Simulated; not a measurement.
# Heat capacity of RbCl from its phonons

RbCl, cubic, space group Fm3̄m (No. 225), with a = 6.377 Å. The phonons behind the curve were computed with LDA by density-functional perturbation theory on 4 × 4 × 4 wavevectors (a plane-wave cutoff of 420 eV and 8 × 8 × 8 k-points), at the computed lattice constants.

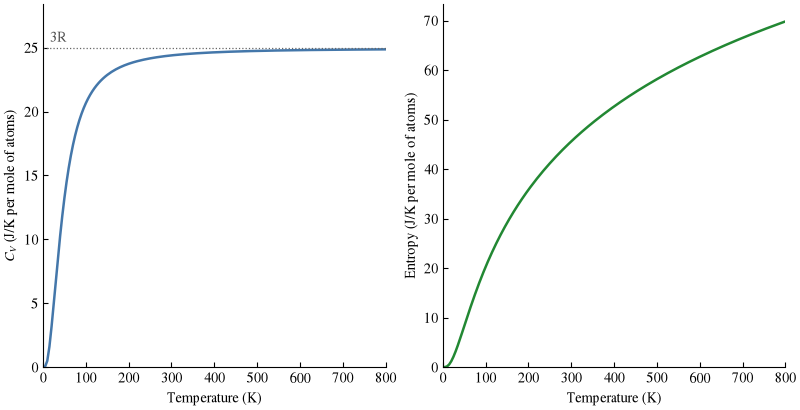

At 300 K the heat capacity is 24.4 J/K per mole of atoms, 98 % of the classical 3R = 24.9. Half of 3R is reached at 47 K and 90 % at 136 K. The highest phonon frequency is 183 cm⁻¹, which corresponds to 263 K: far below that temperature the stiffest modes are hardly excited. The vibrational entropy at 300 K is 45.6 J/K per mole of atoms. All of this is harmonic, at constant volume.

Run time: 71 s on 4 threads of Arm Neoverse V1, shared host (DFPT phonons, LDA, RbCl, 2 atoms, k-mesh 8×8×8, cutoff 420 eV, q-mesh 4×4×4).
